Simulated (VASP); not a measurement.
# CdTe: band edges, masses and strain

Wanted: where the band edges of CdTe lie, how heavy the carriers are and how strain moves the gap. The start is a cell from a database of measured crystal structures.

Main program and level: VASP 6.6.1; LDA; plane waves and PAW (Cd, Te), in the first sound run; inputs show where later runs differ.

The database entry behind the starting cell differs from later determinations by our own check (an axis about 1.1 % short against later determinations), so it need not match the best structure at ambient conditions.

## 1. Starting point

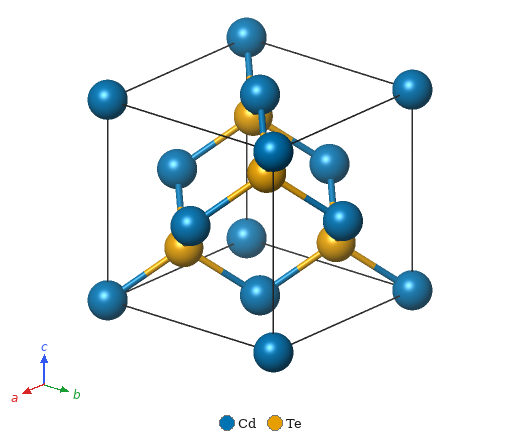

The starting structure, seen from a free direction (cadmium blue, tellurium orange). This picture shows the conventional cell, with its axes. Bonds to atoms that aren't drawn are left out. Some periodic images of atoms are drawn too.

Structure file:

```cif
data_structure
_symmetry_space_group_name_H-M 'P 1'
_symmetry_Int_Tables_number 1
_cell_length_a 4.5326
_cell_length_b 4.5326
_cell_length_c 4.5326
_cell_angle_alpha 60.000
_cell_angle_beta 60.000
_cell_angle_gamma 60.000
_cell_volume 65.84
loop_
_atom_site_label
_atom_site_type_symbol
_atom_site_fract_x
_atom_site_fract_y
_atom_site_fract_z
_atom_site_occupancy
Cd1 Cd 0.00000 0.00000 0.00000 1
Te2 Te 0.25000 0.25000 0.25000 1
```

## 2. Relaxation of the atoms

The cell is kept as given; the atoms are relaxed first, so that no residual force shifts the band edges.

INCAR reads:

```
SYSTEM = CdTe
PREC = Accurate
ENCUT = 400
EDIFF = 1E-06
NELM = 100
ISMEAR = 0
SIGMA = 0.02
LREAL = .FALSE.
ALGO = Normal
GGA = CA
NBANDS = 15
LORBIT = 11
LWAVE = .FALSE.
LCHARG = .FALSE.
KPAR = 4
IBRION = 2
NSW = 40
ISIF = 2
EDIFFG = -0.005
```

POSCAR reads:

```
CdTe
1.0
    0.0000000000      3.2050000000      3.2050000000
    3.2050000000      0.0000000000      3.2050000000
    3.2050000000      3.2050000000      0.0000000000
Cd Te
1 1
Direct
    0.0000000000      0.0000000000      0.0000000000
    0.2500000000      0.2500000000      0.2500000000
```

KPOINTS reads:

```
Automatic mesh
0
Gamma
8 8 8
0 0 0
```

PAW data sets: Cd and Te (LDA family, release 64).

Started as:

```sh
> mpirun -np 4 vasp_std
```

Log:

```text
[banner, memory and clock lines left out]
running    4 mpi-ranks, on    1 nodes
 distrk:  each k-point on    1 cores,    4 groups
 distr:  one band on    1 cores,    1 groups

 POSCAR found type information on POSCAR CdTe
 POSCAR found :  2 types and       2 ions
 LDA part: xc-table for (Slater(with rela. corr.)+CA(PZ))
 , standard interpolation
 POSCAR, INCAR and KPOINTS ok, starting setup
 FFT: planning ... GRIDC
 FFT: planning ... GRID_SOFT
 FFT: planning ... GRID
 WAVECAR not read
 entering main loop
       N       E                     dE             d eps       ncg     rms          rms(c)
DAV:   1     0.867421362653E+02    0.86742E+02   -0.72292E+03   886   0.840E+02
DAV:   2    -0.321266609387E+01   -0.89955E+02   -0.86325E+02  1045   0.231E+02
DAV:   3    -0.626185940231E+01   -0.30492E+01   -0.30445E+01  1080   0.441E+01
DAV:   4    -0.629191267493E+01   -0.30053E-01   -0.30052E-01  1291   0.385E+00
DAV:   5    -0.629197212861E+01   -0.59454E-04   -0.59454E-04  1157   0.160E-01    0.608E+00
DAV:   6    -0.607346197626E+01    0.21851E+00   -0.38664E-01   996   0.827E+00    0.491E+00
DAV:   7    -0.605126711457E+01    0.22195E-01   -0.97306E-02  1031   0.219E+00    0.177E+00
DAV:   8    -0.604931816472E+01    0.19489E-02   -0.10263E-02   961   0.127E+00    0.468E-01
DAV:   9    -0.604903574835E+01    0.28242E-03   -0.75772E-04  1143   0.309E-01    0.126E-01
DAV:  10    -0.604902547195E+01    0.10276E-04   -0.88829E-05   971   0.852E-02    0.567E-02
DAV:  11    -0.604902923682E+01   -0.37649E-05   -0.20912E-05  1089   0.420E-02    0.317E-02
DAV:  12    -0.604902831195E+01    0.92488E-06   -0.20291E-06   903   0.124E-02
   1 F= -.60490283E+01 E0= -.60490283E+01  d E =-.604903E+01
 curvature:   0.00 expect dE= 0.000E+00 dE for cont linesearch  0.000E+00
 trial: gam= 0.00000 g(F)=  0.880E-46 g(S)=  0.000E+00 ort = 0.000E+00 (trialstep = 0.100E+01)
 search vector abs. value=  0.100E-09
 reached required accuracy - stopping structural energy minimisation
```

Elapsed: 7.4 s, on 4 MPI ranks of Intel Xeon Platinum 8488C (Sapphire Rapids), shared host; peak memory 0.59 GiB.

Lines that name or quote the potential files are left out of all logs, and their timing lines are given in words.

From OUTCAR (step 2):

```text
ion  position               nearest neighbor table
   1  0.000  0.000  0.000-   2 2.78   2 2.78   2 2.78   2 2.78
   2  0.250  0.250  0.250-   1 2.78   1 2.78   1 2.78   1 2.78

  LATTYP: Found a face centered cubic cell.
 ALAT       =     6.4100000000

 Subroutine GETGRP returns: Found 24 space group operations
 (whereof 24 operations were pure point group operations)

The static configuration has the point symmetry T_d .

 Found     29 irreducible k-points:

   k-points           NKPTS =     29   k-points in BZ     NKDIM =     29   number of bands    NBANDS=     15

   dimension x,y,z NGX =    30 NGY =   30 NGZ =   30
   dimension x,y,z NGXF=    60 NGYF=   60 NGZF=   60

   ENCUT  =  400.0 eV  29.40 Ry    5.42 a.u.   7.39  7.39  7.39*2*pi/ulx,y,z

   NELECT =      18.0000    total number of electrons

 k-points in reciprocal lattice and weights: Automatic mesh
   0.00000000  0.00000000  0.00000000       0.002
   0.12500000  0.00000000  0.00000000       0.016
   0.25000000  0.00000000  0.00000000       0.016
   0.37500000  0.00000000  0.00000000       0.016
   0.50000000  0.00000000  0.00000000       0.008
   0.12500000  0.12500000  0.00000000       0.012
   0.25000000  0.12500000  0.00000000       0.047
   0.37500000  0.12500000  0.00000000       0.047
   0.50000000  0.12500000  0.00000000       0.047
[...]
-0.37500000  0.50000000  0.12500000       0.023
  -0.25000000  0.50000000  0.25000000       0.012

 average (electrostatic) potential at core
       1 -39.6358       2 -92.0705

 E-fermi :   2.5788

 k-point     1 :       0.0000    0.0000    0.0000
  band No.  band energies     occupation
    ...
      5      -5.6536      2.00000
      6      -5.6536      2.00000
      7       2.4664      2.00000
      8       2.4664      2.00000
      9       2.4664      2.00000
     10       3.1185      0.00000
     11       6.9437      0.00000
     12       6.9437      0.00000
     13       6.9437      0.00000
     14       9.7289      0.00000
    ...

 k-point     2 :       0.1250    0.0000    0.0000
  band No.  band energies     occupation
    ...
      5      -5.6543      2.00000
      6      -5.6543      2.00000
      7       1.1557      2.00000
      8       2.3160      2.00000
      9       2.3160      2.00000
     10       4.0442      0.00000
     11       6.9267      0.00000
     12       7.1668      0.00000
     13       7.1668      0.00000
     14      10.5036      0.00000
    ...

 k-point     3 :       0.2500    0.0000    0.0000
  band No.  band energies     occupation
    ...
      5      -5.6538      2.00000
      6      -5.6538      2.00000
      7      -0.4167      2.00000
      8       2.0007      2.00000
      9       2.0007      2.00000
     10       4.3504      0.00000
     11       7.5172      0.00000
     12       7.5172      0.00000
     13       7.7439      0.00000
     14      10.5524      0.00000
    ...

  Total       -0.0305960     -0.0305960     -0.0305960      0.0000000     -0.0000000      0.0000000
  in kB       -0.7444933     -0.7444933     -0.7444933      0.0000000     -0.0000000      0.0000000
  external PRESSURE =      -0.7444933 kB  Pullay stress =       0.0000000 kB

  energy-cutoff  :      400.00
  volume of cell :       65.84
      direct lattice vectors                 reciprocal lattice vectors
     0.000000000  3.205000000  3.205000000    -0.156006240  0.156006240  0.156006240
     3.205000000  0.000000000  3.205000000     0.156006240 -0.156006240  0.156006240
     3.205000000  3.205000000  0.000000000     0.156006240  0.156006240 -0.156006240

 POSITION                                       TOTAL-FORCE (eV/Angst)
 -----------------------------------------------------------------------------------
      0.00000      0.00000      0.00000        -0.000000     -0.000000     -0.000000
      1.60250      1.60250      1.60250         0.000000      0.000000      0.000000
 -----------------------------------------------------------------------------------
    total drift:                                0.000001      0.000001      0.000000

  FREE ENERGIE OF THE ION-ELECTRON SYSTEM (eV)
  ---------------------------------------------------
  free  energy   TOTEN  =        -6.0490283119 eV

  energy  without entropy=       -6.0490283119  energy(sigma->0) =       -6.04902831

 reached required accuracy - stopping structural energy minimisation

 total charge
# of ion       s       p       d       tot
------------------------------------------
    1        0.489   0.340   9.517  10.347
    2        1.357   2.064   0.025   3.446
--------------------------------------------------
tot          1.846   2.404   9.542  13.793

[... 3 further parts left out ...]
```

CONTCAR:

```
CdTe
   1.00000000000000
     0.0000000000000000    3.2050000000000001    3.2050000000000001
     3.2050000000000001    0.0000000000000000    3.2050000000000001
     3.2050000000000001    3.2050000000000001    0.0000000000000000
  Cd              Te
     1     1
Direct
     0.0000000000000000    0.0000000000000000    0.0000000000000000
     0.2500000000000000    0.2500000000000000    0.2500000000000000
```

The gap is read on the k-mesh alone, so it is an upper bound where the band edges lie off the mesh. The run keeps the 24 symmetry operations of its start, so it cannot find a distortion of lower symmetry.

The forces vanish from the start, and no atom moves.

This step gave:

```
SCF cycles                     : 12
electrons                      : 18
bands                          : 15
irreducible k-points           : 29
symmetry operations            : 24
free energy (TOTEN)            : -6.049 eV
Fermi energy                   : 2.579 eV
pressure                       : -0.07445 GPa
metallic                       : no
valence top at k               : 0, 0, 0
conduction bottom at k         : 0, 0, 0
least direct gap at k          : 0, 0, 0
gap on the k-mesh              : 0.6521 eV
least direct gap on the k-mesh : 0.6521 eV
```

## 3. Bands on a dense mesh

A dense even mesh and a path are solved together, since either alone can miss a band edge.

INCAR: that of step 2 with these lines changed.

```diff
@@ -10,3 +10,3 @@
 GGA = CA
-NBANDS = 15
+NBANDS = 21
 LORBIT = 11
@@ -15,5 +15,2 @@
 KPAR = 4
-IBRION = 2
-NSW = 40
 ISIF = 2
-EDIFFG = -0.005
```

POSCAR is that of step 2.

KPOINTS reads:

```
Automatic mesh
0
Gamma
10 10 10
0 0 0
```

KPOINTS_OPT reads:

```
Line mode
24
Line-mode
Reciprocal
  0.00000000   0.00000000   0.00000000 GAMMA
  0.50000000   0.00000000   0.50000000 X

  0.50000000   0.00000000   0.50000000 X
  0.50000000   0.25000000   0.75000000 W

  0.50000000   0.25000000   0.75000000 W
  0.37500000   0.37500000   0.75000000 K

  0.37500000   0.37500000   0.75000000 K
  0.00000000   0.00000000   0.00000000 GAMMA

  0.00000000   0.00000000   0.00000000 GAMMA
  0.50000000   0.50000000   0.50000000 L

  0.50000000   0.50000000   0.50000000 L
  0.62500000   0.25000000   0.62500000 U

  0.62500000   0.25000000   0.62500000 U
  0.50000000   0.25000000   0.75000000 W

  0.50000000   0.25000000   0.75000000 W
  0.50000000   0.50000000   0.50000000 L

  0.50000000   0.50000000   0.50000000 L
  0.37500000   0.37500000   0.75000000 K

  0.62500000   0.25000000   0.62500000 U
  0.50000000   0.00000000   0.50000000 X
```

Started as:

```sh
> mpirun -np 4 vasp_std
```

Log:

```text
[... set-up lines as in an earlier step ...]
 entering main loop
       N       E                     dE             d eps       ncg     rms          rms(c)
DAV:   1     0.920606544197E+02    0.92061E+02   -0.68801E+03  1998   0.602E+02
DAV:   2    -0.271471910879E+01   -0.94775E+02   -0.89745E+02  2254   0.181E+02
DAV:   3    -0.625918653383E+01   -0.35445E+01   -0.35301E+01  2370   0.360E+01
DAV:   4    -0.629241587018E+01   -0.33229E-01   -0.33225E-01  2569   0.315E+00
DAV:   5    -0.629260139031E+01   -0.18552E-03   -0.18552E-03  2422   0.191E-01    0.608E+00
DAV:   6    -0.607473441631E+01    0.21787E+00   -0.25891E-01  2322   0.590E+00    0.482E+00
DAV:   7    -0.605218620624E+01    0.22548E-01   -0.78742E-02  2340   0.159E+00    0.177E+00
DAV:   8    -0.605030449210E+01    0.18817E-02   -0.10282E-02  2239   0.943E-01    0.351E-01
DAV:   9    -0.605007981633E+01    0.22468E-03   -0.78126E-04  2390   0.267E-01    0.876E-02
DAV:  10    -0.605007128494E+01    0.85314E-05   -0.74964E-05  2277   0.761E-02    0.481E-02
DAV:  11    -0.605007438746E+01   -0.31025E-05   -0.19993E-05  2315   0.329E-02    0.308E-02
DAV:  12    -0.605007375267E+01    0.63478E-06   -0.13461E-06  2062   0.109E-02
   1 F= -.60500738E+01 E0= -.60500738E+01  d E =-.266025E-12
 Start KPOINTS_OPT (optional k-point list driver)
k-point batch [1-47\240]
       N       E                     dE             ncg
DAV:   1     0.114224482338E+04   -0.17354E+05     2054
DAV:   2    -0.324640312663E+04   -0.43886E+04     2242
DAV:   3    -0.341174353715E+04   -0.16534E+03     2407
DAV:   4    -0.341322874152E+04   -0.14852E+01     2631
DAV:   5    -0.341323823016E+04   -0.94886E-02     2409
DAV:   6    -0.341323846293E+04   -0.23276E-03     2444
DAV:   7    -0.341323846991E+04   -0.69874E-05     2117
DAV:   8    -0.341323847016E+04   -0.24211E-06     1731
[...]
k-point batch [236-240\240]
       N       E                     dE             ncg
DAV:   1     0.207588673026E+05   -0.25978E+04      218
DAV:   2     0.202830414332E+05   -0.47583E+03      230
DAV:   3     0.202661430553E+05   -0.16898E+02      253
DAV:   4     0.202659876119E+05   -0.15544E+00      295
DAV:   5     0.202659872285E+05   -0.38344E-03      250
DAV:   6     0.202659872226E+05   -0.58364E-05      295
DAV:   7     0.202659872226E+05   -0.67299E-07      226
```

Run time: 45 s. Hardware: 4 MPI ranks; peak memory 0.83 GiB.

OUTCAR, selected parts (step 3):

```text
The static configuration has the point symmetry T_d .

 Found     47 irreducible k-points:

   k-points           NKPTS =     47   k-points in BZ     NKDIM =     47   number of bands    NBANDS=     21

   NELECT =      18.0000    total number of electrons

 E-fermi :   2.5521

 k-point     1 :       0.0000    0.0000    0.0000
  band No.  band energies     occupation
    ...
      5      -5.6533      2.00000
      6      -5.6533      2.00000
      7       2.4657      2.00000
      8       2.4657      2.00000
      9       2.4657      2.00000
     10       3.1183      0.00000
     11       6.9436      0.00000
     12       6.9436      0.00000
     13       6.9436      0.00000
     14       9.7288      0.00000
    ...

 k-point     2 :       0.1000    0.0000    0.0000
  band No.  band energies     occupation
    ...
      5      -5.6537      2.00000
      6      -5.6537      2.00000
      7       1.4757      2.00000
      8       2.3660      2.00000
      9       2.3660      2.00000
     10       3.8703      0.00000
     11       6.8964      0.00000
     12       7.0935      0.00000
     13       7.0935      0.00000
     14      10.2834      0.00000
    ...

  Total       -0.0323766     -0.0323766     -0.0323766     -0.0000000     -0.0000000      0.0000000
  in kB       -0.7878206     -0.7878206     -0.7878206     -0.0000000     -0.0000000      0.0000000
  external PRESSURE =      -0.7878206 kB  Pullay stress =       0.0000000 kB

 POSITION                                       TOTAL-FORCE (eV/Angst)
 -----------------------------------------------------------------------------------
      0.00000      0.00000      0.00000         0.000000      0.000000      0.000000
      1.60250      1.60250      1.60250        -0.000000     -0.000000     -0.000000
 -----------------------------------------------------------------------------------
    total drift:                                0.000001      0.000001      0.000000

  FREE ENERGIE OF THE ION-ELECTRON SYSTEM (eV)
  ---------------------------------------------------
  free  energy   TOTEN  =        -6.0500737527 eV

  energy  without entropy=       -6.0500737527  energy(sigma->0) =       -6.05007375

 total charge
# of ion       s       p       d       tot
------------------------------------------
    1        0.490   0.340   9.517  10.347
    2        1.357   2.063   0.025   3.446
--------------------------------------------------
tot          1.847   2.404   9.542  13.792

[... 6 parts as in an earlier step ...]

[... 6 further parts left out ...]
```

Numbers from this step:

```yaml
bands: 21
irreducible_k_points: 47
free_energy_toten: -6.050 eV
fermi_energy: 2.552 eV
pressure: -0.07878 GPa
least_gap_on_mesh_and_path: 0.6523 eV
least_direct_gap_on_mesh_and_path: 0.6524 eV
```

Electronic bands along the path, in eV, zero at the valence-band top; v1 is the highest filled band, c1 the lowest empty one:

| point | v4 | v3 | v2 | v1 | c1 | c2 | c3 | c4 |
| --- | --- | --- | --- | --- | --- | --- | --- | --- |
| Γ | -8.12 | 0.00 | 0.00 | 0.00 | 0.65 | 4.48 | 4.48 | 4.48 |
| X | -7.60 | -4.54 | -2.01 | -2.01 | 2.37 | 2.54 | 8.82 | 9.15 |
| W | -7.50 | -4.42 | -2.50 | -2.39 | 4.28 | 4.54 | 5.46 | 6.13 |
| K | -7.55 | -4.44 | -2.75 | -1.67 | 2.74 | 4.45 | 7.25 | 7.43 |
| Γ | -8.12 | 0.00 | 0.00 | 0.00 | 0.65 | 4.48 | 4.48 | 4.48 |
| L | -7.75 | -4.69 | -0.84 | -0.84 | 1.69 | 5.08 | 5.08 | 6.88 |
| U | -7.55 | -4.44 | -2.75 | -1.67 | 2.74 | 4.45 | 7.25 | 7.43 |
| W | -7.50 | -4.42 | -2.50 | -2.39 | 4.28 | 4.54 | 5.46 | 6.13 |
| L | -7.75 | -4.69 | -0.84 | -0.84 | 1.69 | 5.08 | 5.08 | 6.88 |
| K | -7.55 | -4.44 | -2.75 | -1.67 | 2.74 | 4.45 | 7.25 | 7.43 |
| jump to U | -7.55 | -4.44 | -2.75 | -1.67 | 2.74 | 4.45 | 7.25 | 7.43 |
| X | -7.60 | -4.54 | -2.01 | -2.01 | 2.37 | 2.54 | 8.82 | 9.15 |

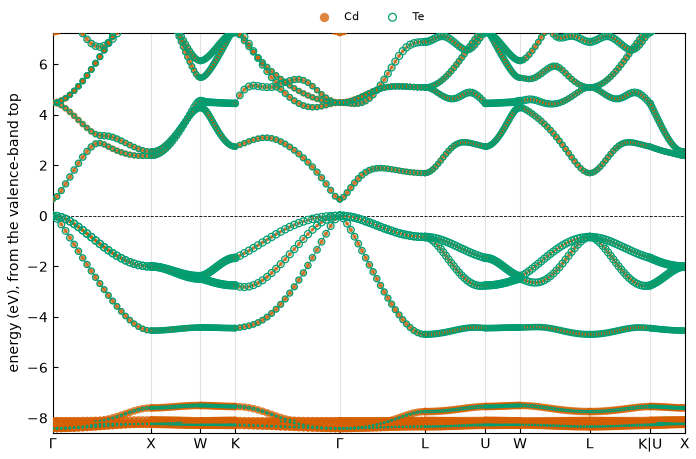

Electronic bands along the path; dots are coloured as in the legend, and their area grows with the weight.

The path shows a direct gap of 0.65 eV (valence top at Γ, conduction bottom at Γ).

(Part 1 of 7 ends here.)

[Lines on the potential files, build, host, timing and source positions are cut from VASP's logs without a mark.]

[Logs are printed without paths, hosts, clocks, repeated set-up lines and the standing remarks that a program may print on its own settings, such as how far it seeks lower states.]

[Hosts, paths, dates, database ids (printed as entryN), source tags and the programs' standing remarks are cut or masked in the printed files.]

[In band tables of VASP the shares of atoms and orbitals are scaled to a sum of 1 inside the atoms' spheres.]
